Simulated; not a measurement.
# Spin-resolved density of states of MnBr₂

MnBr₂ (space group P3̄m1, No. 164); a = 3.820 Å and c = 6.190 Å. Computed with LDA (a plane-wave cutoff of 420 eV and 12 × 12 × 6 k-points). Moments: Mn 4.4 μB, on a single atom of the cell; whether another order lies lower isn't shown here. The curves are smoothed (Gaussian, σ = 0.1 eV).

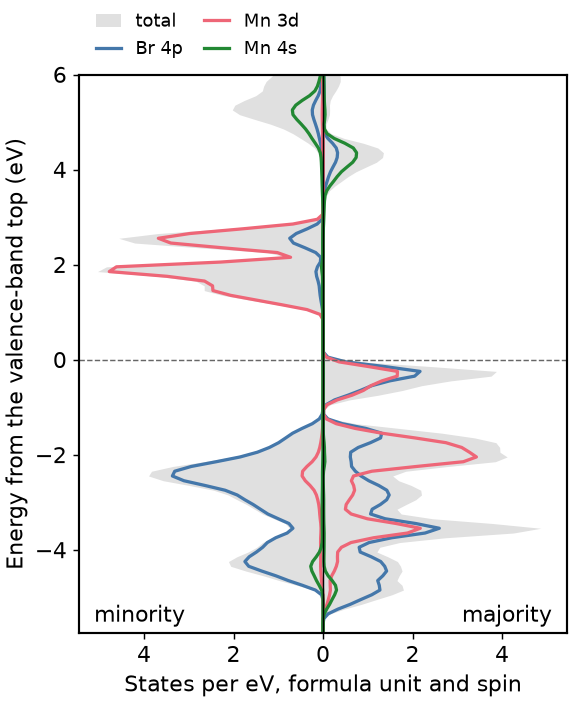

The net spin moment, the surplus of filled majority states, is 5.00 μB per formula unit. The gap is 1.1 eV wide, both spins counted. Averaged over filled and empty states, the Mn 3d states of the two spins are centred at −2.2 and 1.6 eV, an exchange splitting of 3.8 eV.

LDA as a rule gives too small a gap.

Run time: 28 s on 4 threads of Arm Neoverse N1, shared host (SCF, bands and DOS, LDA, spin-polarised, MnBr2, 3 atoms, k-mesh 12×12×6, cutoff 420 eV, dense mesh 12×12×6).
